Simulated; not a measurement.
# Cs₃PO₄ seen along its three axes

Cs₃PO₄, orthorhombic, space group Pnma (No. 62), a = 12.105 Å, b = 8.843 Å and c = 6.429 Å. Cell and atoms were relaxed with PBEsol.

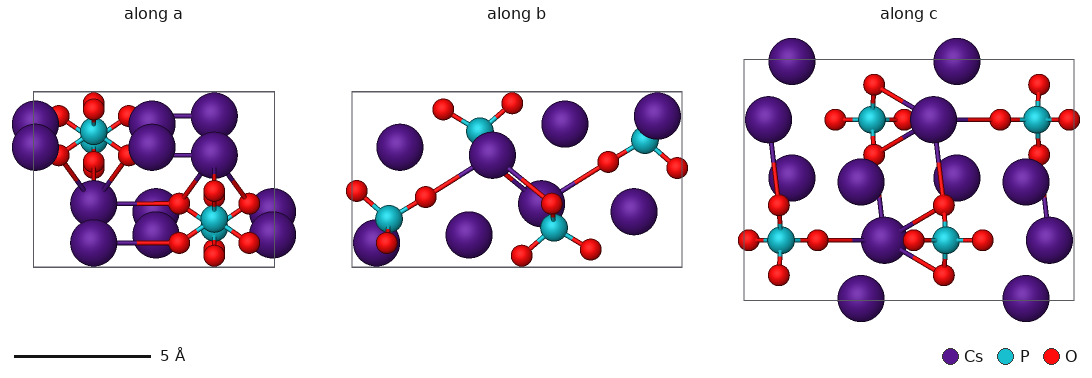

All three outlines are rectangles: b and c (8.84 by 6.43 Å) down a, a and c (12.10 by 6.43 Å) down b and a and b (12.10 by 8.84 Å) down c.

The run says nothing on whether this crystal structure is the stable one.

Cost of the run (cell relaxation, PBEsol, Cs3PO4, 32 atoms, k-mesh 3×3×4, cutoff 420 eV): 4 min of wall time on 4 threads of Arm Neoverse V1, shared host.
